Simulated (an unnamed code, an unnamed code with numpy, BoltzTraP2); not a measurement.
**What limits the mobility in AlGaN2**

Wanted: Fröhlich constants, polaron energies and a first estimate of mobilities in AlGaN2. The cell was relaxed beforehand at this level; its volume lies 2.5 % under that of the starting entry.

Program: the unnamed code. Level of theory: DFT LDA, scalar-relativistic, plane waves, PAW. Results are calculated unless marked as measured.

## (1) Starting point

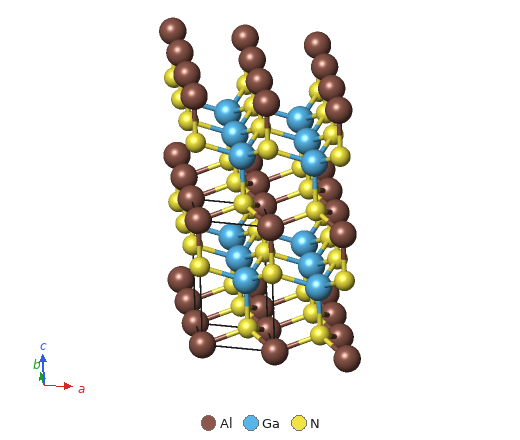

The starting structure, seen slightly off an axis (aluminium brown, gallium blue, nitrogen yellow). 2×3×2 cells are drawn. Bonds to atoms that aren't drawn are left out. Some periodic images of atoms are drawn too.

## (2) Tighter thresholds

The runs that follow take small differences, which need a base closer to rest than an ordinary relaxation gives.

input.yaml reads:

```yaml
crystal:
  lattice:
    - [3.119159817, -2.863e-07, 0.0]
    - [-1.5595796606, 2.7012717831, 0.0]
    - [0.0, 0.0, 5.0528881864]
  atoms:
    - { symbol: Al, position: [0.0, 0.0, 0.9994966675] }
    - { symbol: Ga, position: [0.6666666667, 0.3333333333, 0.4971774587] }
    - { symbol: "N", position: [0.6666666667, 0.3333333333, 0.1128620021] }
    - { symbol: "N", position: [0.0, 0.0, 0.6268638718] }
kpoints:
  mp_grid: { grid: [9, 9, 6] }
hamiltonian:
  xc: lda
scf:
  occupations: { method: fixed }
output:
  forces: true
  stress: true
  eigenvalues: true
relax:
  adjacent_minimum: "off"
  f_tol: 0.001
  max_steps: 60
  cell: { stress_tol: 0.01 }
```

Command:

```bash
$ dft run input.yaml --threads 2 --pin off --max-ram 5120MiB --backend cpu --events-out ev --progress --plain --runs-dir out
```

Numbers of over 12 decimals in the logs are rounded to 6 here.

The log of the run:

```text
Engine: dft, aarch64-unknown-linux-gnu
Pseudopotentials: kind: paw
Pseudopotential: Al, paw, valence charge 3, recommended cutoff 420 eV (normal), Al.paw
Pseudopotential: Ga, paw, valence charge 13, recommended cutoff 420 eV (normal), Ga.paw
Pseudopotential: N, paw, valence charge 5, recommended cutoff 420 eV (normal), N.paw
Functional definition: SPW92
  exchange = slater_x
  correlation = pw_c
[...]
cell:  # Å, volume = 42.5740 Å³
    - [3.119154, -2.8627460094341317e-7, 0]
    - [-1.559577, 2.701267, 0]
    - [0, 0, 5.052899]
  atoms:
    - { symbol: Al, position: [-2.7755398570111133e-17, 0, 0.999494] }
    - { symbol: Ga, position: [0.666667, 0.333333, 0.497181] }
    - { symbol: N, position: [0.666667, 0.333333, 0.112868] }
    - { symbol: N, position: [-2.7755228064420175e-17, 0, 0.626858] }
[key lines of the parts left out:]
SCF converged after 4 iterations
Free energy (F): -4971.921736 eV
Fermi energy:    8.549089 eV
P = ⅓ Tr σ = -0.0003 GPa (-0.003 kbar)
```

Run time: 6.8 s. Hardware: 2 threads of Arm Neoverse V2, shared host; peak memory 0.35 GiB.

Little changed from the start: no atom moved by 0.005 Å and no cell edge by 0.1 %.

Numbers from this step:

| Property | Result |
| --- | --- |
| free energy | -4971.9217 eV |
| pressure | -2.60e-4 GPa |
| energy per atom | -1242.9804 eV |
| volume per atom | 10.64 Å³ |
| VBM k | 0, 0, 0 |
| CBM k | 0, 0, 0 |
| gap on the ground-state mesh | 3.086 eV |
| direct gap on the ground-state mesh | 3.086 eV |

## (3) Curvature at the band edges

Central differences along 13 directions give the curvature at each extremum. Two step lengths are used, which the caption names.

input.yaml reads:

```yaml
crystal:
  lattice:
    - [3.1191540341, -2.863e-07, 0.0]
    - [-1.5595767691, 2.701266775, 0.0]
    - [0.0, 0.0, 5.0528985471]
  atoms:
    - { symbol: Al, position: [0.0, 0.0, 0.9994937143] }
    - { symbol: Ga, position: [0.6666666667, 0.3333333333, 0.4971805413] }
    - { symbol: "N", position: [0.6666666667, 0.3333333333, 0.11286767] }
    - { symbol: "N", position: [0.0, 0.0, 0.6268580745] }
kpoints:
  mp_grid: { grid: [9, 9, 6] }
hamiltonian:
  xc: lda
scf:
  occupations: { method: gaussian, width: 0.01 }
  n_extra_bands: 10
output:
  eigenvalues: true
  eigenstates:
    kpoints:
      - [0.0, 0.0, 0.0]
      - [0.00397143, -0.001985715, 0.0]
      - [0.0, 0.00343936, 0.0]
      - [0.0, 0.0, 0.00643355]
      - [0.002808225, 0.001027882, 0.0]
      - [0.002808226, -0.003836107, 0.0]
      - [0.002808225, -0.001404112, 0.004549207]
      - [0.002808225, -0.001404112, -0.004549207]
      [... 98 more points cut here ...]
checkpoint:
  read: start.run
  write: ck
  compress: false
  write_wavefunctions: false
  write_every: 100000
```

The log of the run:

```text
[...]
Crystal: 4 atoms, lattice volume = 42.574 Å³
Basis set: ecut = 420 eV, 833 PW (Γ)
Bands: 23, of which v1, the nominal top of the filled ones, is band 13 counted from 1 (12 counted from 0)
Symmetry: 6 space group operations
[...]
k-points: 62 of 486 (time reversal used)
[...]
--- Band table (eV; the first three rows and the last of 62) ---
  k-point 0: bands = [... 9 lower, 7.4131, 8.4352, 8.5491, 8.5491, 11.6354, 14.1899, 18.3130, 19.0889, ... 6 higher]
  k-point 1: bands = [... 9 lower, 7.4557, 7.7869, 8.5029, 8.5029, 12.1630, 14.2590, 18.1359, 19.0619, ... 6 higher]
  k-point 2: bands = [... 9 lower, 7.5559, 7.5559, 8.3965, 8.3965, 13.0803, 14.3720, 17.7633, 18.6483, ... 6 higher]
  k-point 61: bands = [... 9 lower, 4.1737, 4.4813, 7.2255, 7.4010, 15.2053, 15.4279, 15.8486, 16.1903, ... 6 higher]
[key lines of the parts left out:]
SCF converged after 6 iterations
Free energy (F): -4971.921736 eV
Fermi energy:    10.092232 eV
```

Run time: 5.9 s. Hardware: 2 threads; peak memory 0.35 GiB.

This step gave:

* gap: 3.086 eV
* least direct gap at the extrema: 3.086 eV

Principal masses from central differences at 0.008 and 0.03 1/Å; none where several bands meet, where no mass tensor could be fitted or where the gap at the point is too small for a parabola. Band extrema:

| band | point | k1 | k2 | k3 | valleys in the zone | degeneracy | E - E_VBM (eV) | direct gap there (eV) | m1 (m_e) | m2 (m_e) | m3 (m_e) | DOS mass of one valley (m_e) | conductivity mass (m_e) | non-parabolicity (1/eV) |
| --- | --- | --- | --- | --- | --- | --- | --- | --- | --- | --- | --- | --- | --- | --- |
| conduction | Γ | 0 | 0 | 0 | 1 | 1 | 3.086 | 3.086 | 0.25 | 0.25 | 0.252 | 0.251 | 0.251 | - |
| valence | Γ | 0 | 0 | 0 | 1 | 2 | 0 | 3.086 | - | - | - | - | - | - |

The refined gap is 3.086 eV, within a few meV of the value on the ground-state mesh.

## (4) Deformation potentials

Levels of different cells share no zero. Differences between bands need none; single edges are taken against the potential at the nuclei.

This step: DFT LDA, scalar-relativistic, plane waves, PAW (unnamed code with numpy post-processing).

This step gave:

```
modulus for uniform scaling (Voigt)     : 207.4 GPa
conduction volume potential             : -6.324 eV, from the electrostatic potential at the nuclei
valence volume potential                : 1.023 eV, from the electrostatic potential at the nuclei
longitudinal constants                  : 382, 382, 402.4 GPa, along x, y and z of the run's Cartesian frame, ions relaxed
effective acoustic potentials           : 6.59, 3.6 eV, electrons and holes, as the scattering model takes them: the volume part, with a shear part where a uniaxial potential or b and d were obtained; below cubic symmetry the r.m.s. over the strain directions that were run, each counted once
bulk modulus                            : 207.3 GPa
volume deformation potential of the gap : -7.347 eV, dE_gap/dlnV
pressure coefficient of the gap         : 35.8 meV/GPa
```

Central differences at +-0.005; hydro per unit volume strain; mean over a degenerate set; potential at the nuclei: smooth potential under a Gaussian of 0.2 Å, mean over atoms; neither reference gives absolute potentials. Deformation, by row:

| strain | band | point | kx (Å⁻¹) | ky (Å⁻¹) | kz (Å⁻¹) | dE/d(strain), from the electrostatic potential at the nuclei (eV) | the same from the deepest semicore band (eV) | lowest branch less the mean (eV) | highest branch less the mean (eV) |
| --- | --- | --- | --- | --- | --- | --- | --- | --- | --- |
| hydro | conduction | Γ | 0 | 0 | 0 | -6.324 | - | - | - |
| hydro | valence | Γ | 0 | 0 | 0 | 1.023 | - | 0 | 0 |
| xx | conduction | Γ | 0 | 0 | 0 | -5.844 | - | - | - |
| xx | valence | Γ | 0 | 0 | 0 | -0.363 | - | -3.314 | 3.314 |
| zz | conduction | Γ | 0 | 0 | 0 | -7.251 | - | - | - |
| zz | valence | Γ | 0 | 0 | 0 | 3.842 | - | 0 | 0 |

One per cent more volume, by uniform scaling, moves the gap of 3.09 eV by -73 meV.

## (5) Zone-centre phonons and dielectric response

The response to fields and displacements at Γ gives ε∞, the Born charges and the optical modes.

This step: DFT LDA, scalar-relativistic, plane waves, PAW (unnamed code).

input.yaml, the sections that differ from step 3:

```yaml
scf:
  occupations: { method: fixed }
output:
  eigenvalues: true
phonons:
  method: dfpt
  dielectric: true
  rigid_motions: translations
# crystal, kpoints, hamiltonian: as in step 3
# checkpoint: removed
```

The log of the run:

```text
[...]
Crystal: 4 atoms, lattice volume = 42.574 Å³
Basis set: ecut = 420 eV, 833 PW (Γ), exchange–correlation on 48×48×72 points (8 copies of the dense FFT grid, shifted against one another)
Bands: 17, of which v1, the nominal top of the filled ones, is band 13 counted from 1 (12 counted from 0)
[... 1 set-up line as in the run before ...]
k-points: 140 of 486 (irreducible under 2 space group operations, time reversal used)
[...]
optical modes at Γ + LO–TO along q̂ = [1.0000, 0.0000, 0.0000]:
      ω (cm⁻¹)  modes    IR ((D/Å)²/amu)
[...]
optical modes at Γ + LO–TO along q̂ = [0.0000, 1.0000, 0.0000]:
      ω (cm⁻¹)  modes    IR ((D/Å)²/amu)
[...]
optical modes at Γ + LO–TO along q̂ = [0.0000, 0.0000, 1.0000]:
      ω (cm⁻¹)  modes    IR ((D/Å)²/amu)
[...]
578.26      2            26.0435
        652.92      2            32.1475
        709.99      1             0.6331
        828.37      1            31.9618
[key lines of the parts left out:]
SCF converged after 9 iterations
Free energy (F): -4971.921737 eV
Fermi energy:    8.549085 eV
```

Wall time 1.9 min (2 threads); peak memory 0.98 GiB; 3.7 min of CPU time.

Numbers from this step:

* point group: 3m

ε∞:

```
4.97 0.00 0.00
0.00 4.97 0.00
0.00 0.00 5.14
```

ε₀ (ions relaxed, fixed cell):

```
8.84 0.00 0.00
0.00 8.84 0.00
0.00 0.00 9.95
```

Born charge (rows field, columns displacement) (e), principal values of the symmetric part by kind of site:

| atom | atoms with these values | low | middle | high | mean |
| --- | --- | --- | --- | --- | --- |
| Al1 | 1 | 2.51 | 2.51 | 2.83 | 2.62 |
| Ga2 | 1 | 2.56 | 2.59 | 2.59 | 2.58 |
| N3 | 1 | -2.72 | -2.47 | -2.47 | -2.55 |
| N4 | 1 | -2.67 | -2.64 | -2.64 | -2.65 |

In full for Ga2:

```
2.59 0.00 0.00
0.00 2.59 0.00
0.00 0.00 2.56
```

Transverse modes. Lines of the infrared spectrum (strongest = 100):

| position (cm⁻¹) | label | IR intensity ((D/A)^2/amu), degenerate modes summed, relative |
| --- | --- | --- |
| 185 | E | 0.1 |
| 425 | A1 | 7.6 |
| 578 | E | 81 |
| 605 | A1 | 92 |
| 653 | E | 100 |
| 716 | A1 | 2.9 |

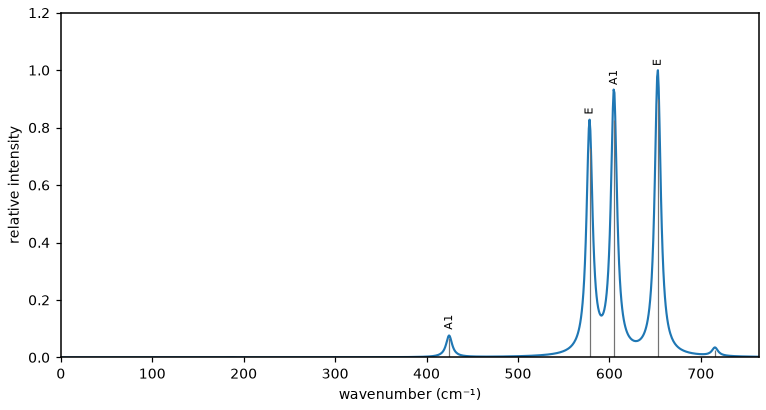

The infrared spectrum, broadened with Lorentzians of width 8 cm⁻¹; bars mark the lines.

No LO-TO term; unit eigenvectors of the mass-weighted matrix. The modes at Γ (shares of kinetic energy by element, %):

| mode | frequency (cm⁻¹) | symmetry | Al % | Ga % | N % |
| --- | --- | --- | --- | --- | --- |
| 1 | 0.0 | - | 22 | 56 | 22 |
| 2 | 0.0 | - | 22 | 56 | 22 |
| 3 | 0.0 | - | 22 | 56 | 22 |
| 4 | 185.1 | E | 46 | 30 | 24 |
| 5 | 185.1 | E | 46 | 30 | 24 |
| 6 | 424.7 | A1 | 37 | 43 | 20 |
| 7 | 578.3 | E | 0 | 14 | 86 |
| 8 | 578.3 | E | 0 | 14 | 86 |
| 9 | 605.0 | A1 | 40 | 1 | 60 |
| 10 | 652.9 | E | 32 | 0 | 68 |
| 11 | 652.9 | E | 32 | 0 | 68 |
| 12 | 715.5 | A1 | 2 | 0 | 98 |

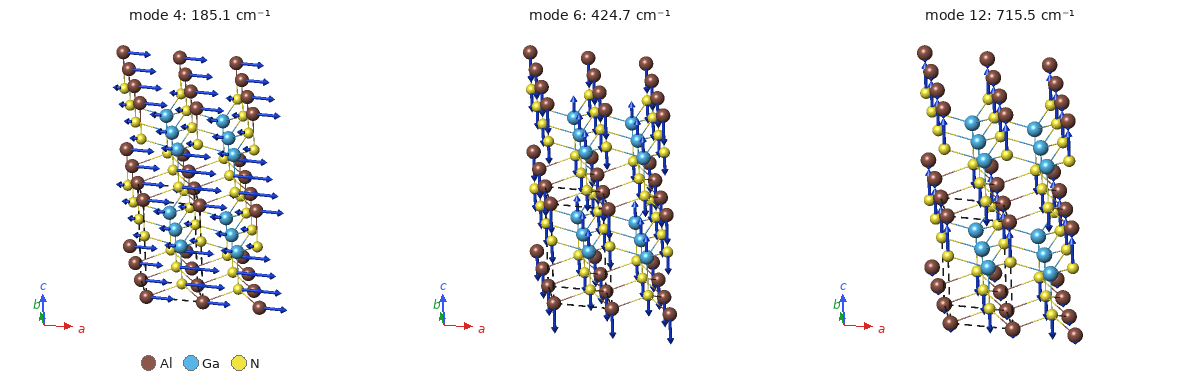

Displacement patterns of modes 4, 6 and 12 at Γ; arrows are exaggerated. Bonds to atoms that aren't drawn are left out. 2×3×2 cells are drawn. Some periodic images of atoms are drawn too.

The ions raise the dielectric constant from 5.03 to 9.21, as means over the axes. At Γ itself the modes leave out the LO-TO term; with it the longitudinal polar modes lie above their transverse partners.

## (6) Polaron and mobility models

The masses and dielectric data now enter closed formulas: Feynman's polaron for polar coupling, and, with the potentials and the stiffness, relaxation times for acoustic, polar and impurity scattering.

This step: DFT LDA, scalar-relativistic, plane waves, PAW (unnamed code with numpy post-processing).

This step gave:

- electron hydrogenic level: 40.3 meV, effective-mass donor or acceptor, conductivity mass and static constant
- electron bohr radius: 19.4 Å
- Fröhlich estimate of the gap shift: -195.1 meV, zero-point, weak-coupling estimate

Parabolic valleys; elastic rates added, polar scattering with in-scattering (Rode's ladder). Electrons at 300 K, model:

| n = N_ionised (cm^-3) | mobility (cm²/Vs) | \|S\| (uV/K) | conductivity (S/cm) | power factor (uW/cm K²) |
| --- | --- | --- | --- | --- |
| 1.00e15 | 2020 | 878 | 0.324 | 0.249 |
| 1.00e16 | 1830 | 685 | 2.93 | 1.37 |
| 1.00e17 | 1250 | 500 | 20 | 4.99 |
| 1.00e18 | 561 | 313 | 89.8 | 8.78 |
| 1.00e19 | 247 | 127 | 396 | 6.41 |
| 1.00e20 | 161 | 38 | 2580 | 3.67 |

Parabolic valleys; elastic rates added, polar scattering with in-scattering (Rode's ladder). Holes at 300 K, model:

| n = N_ionised (cm^-3) | mobility (cm²/Vs) | \|S\| (uV/K) | conductivity (S/cm) | power factor (uW/cm K²) |
| --- | --- | --- | --- | --- |
| 1.00e15 | 97.9 | 1187 | 0.0157 | 0.0221 |
| 1.00e16 | 95.8 | 990 | 0.153 | 0.15 |
| 1.00e17 | 85.3 | 798 | 1.37 | 0.87 |
| 1.00e18 | 56.5 | 614 | 9.05 | 3.42 |
| 1.00e19 | 26.3 | 426 | 42.1 | 7.66 |
| 1.00e20 | 16.1 | 219 | 258 | 12.4 |

Isotropic Froehlich model, one effective LO mode; binding, v, w, mass and radius near 0 K, while the mobility takes v and w at 300 K. Polarons, by row:

| carrier | Froehlich alpha | alpha hw (meV) | Feynman binding energy (meV) | v | w | model mass v²/w² (band masses) | radius (Å) | Hellwarth mobility at 300 K (cm²/Vs) |
| --- | --- | --- | --- | --- | --- | --- | --- | --- |
| electron | 0.524 | 53.1 | 53.7 | 3 | 2.88 | 1.09 | 43.3 | 632 |
| hole | 1.4 | 142 | 145 | 3.11 | 2.76 | 1.27 | 9.78 | 28.7 |

300 K, model. The mobility by carriers; values in cm²/Vs:

| carriers (cm^-3) | electron, mobility | hole, mobility |
| --- | --- | --- |
| 1.0e15 | 2020 | 97.9 |
| 1.0e16 | 1830 | 95.8 |
| 1.0e17 | 1250 | 85.3 |
| 1.0e18 | 561 | 56.5 |
| 1.0e19 | 247 | 26.3 |
| 1.0e20 | 161 | 16.1 |

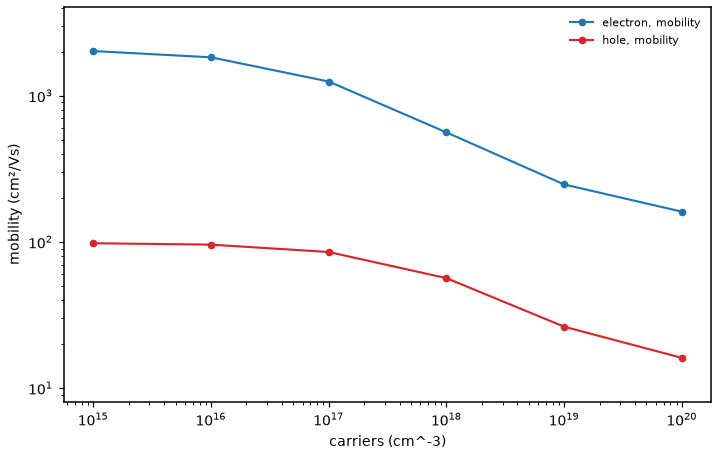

Mobility against carriers.

Models at n = N_ionised = 1e16 cm^-3; no intervalley or optical deformation scattering. The electron mobility by temperature; values in cm²/Vs:

| temperature (K) | Hellwarth polaron | acoustic | polar optical | impurity | total |
| --- | --- | --- | --- | --- | --- |
| 100 | 6.1e5 | 89800 | 6.3e6 | 11600 | 8930 |
| 150 | 17500 | 49000 | 1.3e5 | 18200 | 9440 |
| 200 | 3200 | 31800 | 18300 | 25400 | 6340 |
| 300 | 632 | 17300 | 2400 | 41200 | 1830 |
| 400 | 293 | 11300 | 805 | 58700 | 710 |
| 500 | 187 | 8050 | 402 | 77400 | 372 |
| 700 | 113 | 4860 | 178 | 1.2e5 | 169 |

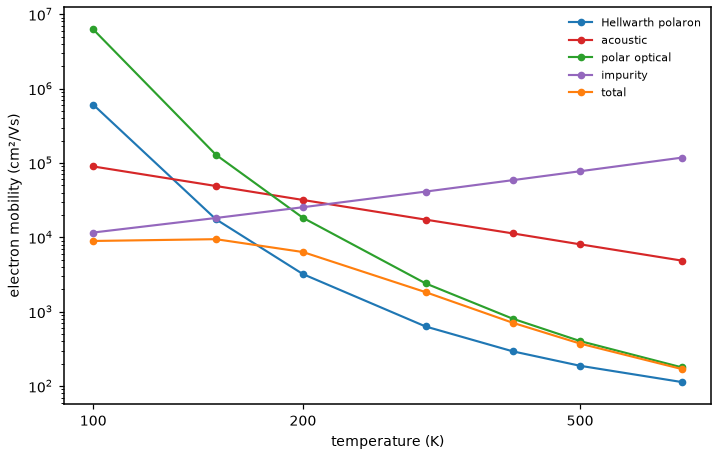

Electron mobility, plotted against temperature.

Models at n = N_ionised = 1e16 cm^-3; no intervalley or optical deformation scattering. Table of hole mobility by temperature; values in cm²/Vs:

| temperature (K) | Hellwarth polaron | acoustic | polar optical | impurity | total |
| --- | --- | --- | --- | --- | --- |
| 100 | 27900 | 2350 | 3.4e5 | 3210 | 989 |
| 150 | 803 | 1280 | 7090 | 5270 | 704 |
| 200 | 146 | 829 | 1010 | 7530 | 372 |
| 300 | 28.7 | 451 | 132 | 12600 | 95.8 |
| 400 | 13.3 | 293 | 44.2 | 18200 | 37.2 |
| 500 | 8.53 | 210 | 22.1 | 24300 | 19.6 |
| 700 | 5.19 | 127 | 9.76 | 37700 | 8.98 |

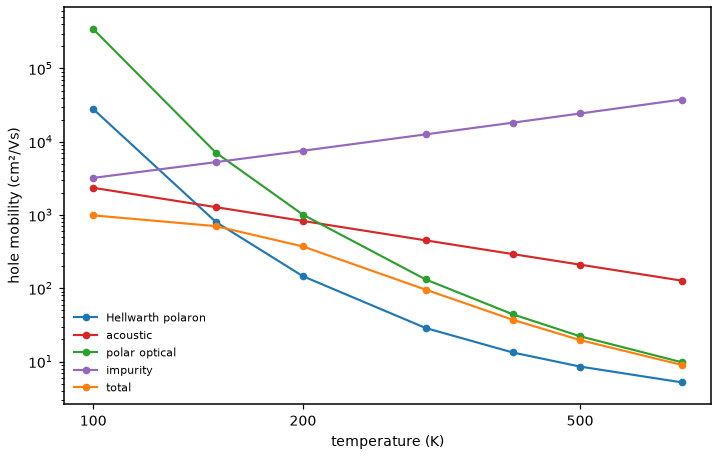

Hole mobility, plotted against temperature.

Formulas: α = (e²/4πε₀ħ)(1/ε∞ − 1/ε₀)√(m/2ħω) with the density-of-states mass of one valley; Feynman's variational v and w at temperature (Ōsaka), with Hellwarth's mobility on the conductivity mass; acoustic rate ∝ D² kT g(E)/C; Brooks–Herring impurities; elastic rates added at each energy, and the polar term solved with its in-scattering on Rode's ladder of energies E ± ħω; hydrogenic level 13.6 eV · m/ε₀² on the conductivity mass. The relaxation-time rows were computed again from the same inputs, since a first pass had left out the in-scattering and read low.

The models took:

| Property | Result |
| --- | --- |
| masses from | DFT LDA, scalar-relativistic, plane waves, PAW  |
| coupling from | DFT LDA, scalar-relativistic, plane waves, PAW  |
| ε∞ | 5.027  |
| ε static | 9.207  |
| LO energy | 101.4 meV, effective (Hellwarth-Biaggio B) |
| longitudinal modulus | 388.8 GPa |
| potential reference | electrostatic potential at the nuclei  |
| electron DOS mass | 0.251 m_e, one valley and band |
| electron conductivity mass | 0.251 m_e |
| electron valleys or bands | 1  |
| electron deformation potential | 6.59 eV (0.5 at least) |
| hole DOS mass | 1.78 m_e, one valley and band |
| hole conductivity mass | 1.71 m_e |
| hole valleys or bands | 2  |
| hole deformation potential | 3.6 eV (0.5 at least) |

## (7) Summary of results

* electron polaron: α = 0.524, binding 53.7 meV, Hellwarth mobility (polar modes) 632 cm²/Vs at 300 K
* hole polaron: α = 1.4, binding 145 meV, Hellwarth mobility (polar modes) 28.7 cm²/Vs at 300 K
* electron mobility, model, 300 K, 1e17 cm⁻³: 1250 cm²/Vs
* hole mobility, model, 300 K, 1e17 cm⁻³: 85.3 cm²/Vs
* electron hydrogenic level: 40.3 meV, effective-mass donor or acceptor, conductivity mass and static constant
* electron bohr radius: 19.4 Å
* Fröhlich estimate of the gap shift: -195.1 meV, zero-point, weak-coupling estimate

**Reading.** The relaxation-time mobilities include in-scattering, computed again from the inputs after a first pass without it. The electron couples weakly to the polar modes (α under 1), and a band picture holds. The hole couples with intermediate strength, and forms a large polaron of raised mass. The continuum model cannot tell whether a carrier traps itself on a few atoms, as holes do in many halides and oxides. Two models stand side by side: the polaron model dresses the carrier and counts polar modes alone, while the relaxation-time model keeps the bare mass and adds acoustic and impurity scattering, so their mobilities need not agree. Hellwarth's formula also reads low where kT is well under the phonon energy, by about 3kT/2ħω. For electrons at 300 K and 1e16 cm⁻³ the polar optical scattering limits the model's mobility. For holes at 300 K and 1e16 cm⁻³ the polar optical scattering limits the model's mobility. These are closed-form models on parabolic, isotropic bands, good for trends. They leave out intervalley, optical deformation and piezoelectric scattering, so where polar coupling is weak the mobilities can be several times too high, for holes up to ten times. Semilocal functionals usually give gaps that are too small, and light masses that are too light along with them. Spin–orbit coupling is left out, which can shift and split bands of the heavier elements. Heavy hole masses rest on level differences of a few meV, which the changing plane-wave count disturbs at this cutoff; they can be off by a quarter.

[Launcher and loader lines and one remark on files are left out of these logs.]

[Logs are printed without paths, hosts, clocks, repeated set-up lines and the standing remarks that a program may print on its own settings, such as how far it seeks lower states.]

[Hosts, paths, dates, database ids (printed as entryN), source tags and the programs' standing remarks are cut or masked in the printed files.]
